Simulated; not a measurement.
# NaF: thermal expansion from first principles

Villiaumite (NaF) in the cubic space group Fm3̄m; a = 4.503 Å. Computed with LDA phonons in the quasi-harmonic approximation.

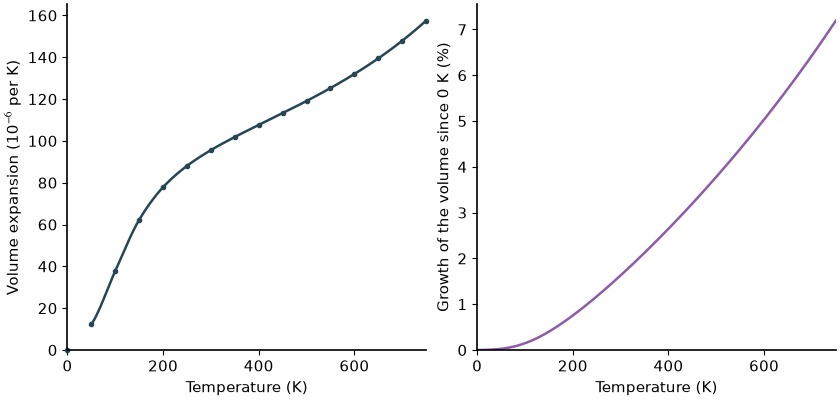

At 300 K the volume grows by 95.6 × 10⁻⁶ per kelvin, which is 31.9 × 10⁻⁶ for a length. From 0 to 750 K the volume grows by 7.19 % in all. The quasi-harmonic approximation behind this lets the phonons depend on the volume and on nothing else, which fails near melting.

Measured cost of this study's runs, whether or not they are used above (unnamed code, LDA, NaF, 2 atoms), all on 4 threads of Arm Neoverse V2, shared host:

| run | k-mesh | cutoff | q-mesh | wall time |
| --- | --- | --- | --- | --- |
| SCF | 6×6×6 | 420 eV | – | 0.69 s |
| cell relaxation | 8×8×8 | 420 eV | – | 1.5 s |
| cell relaxation | 10×10×10 | 420 eV | – | 0.63 s |
| cell relaxation | 12×12×12 | 420 eV | – | 1.3 s |
| DFPT phonons and thermal expansion | 12×12×12 | 487.2 eV | 2×2×2 | 1.9 min |
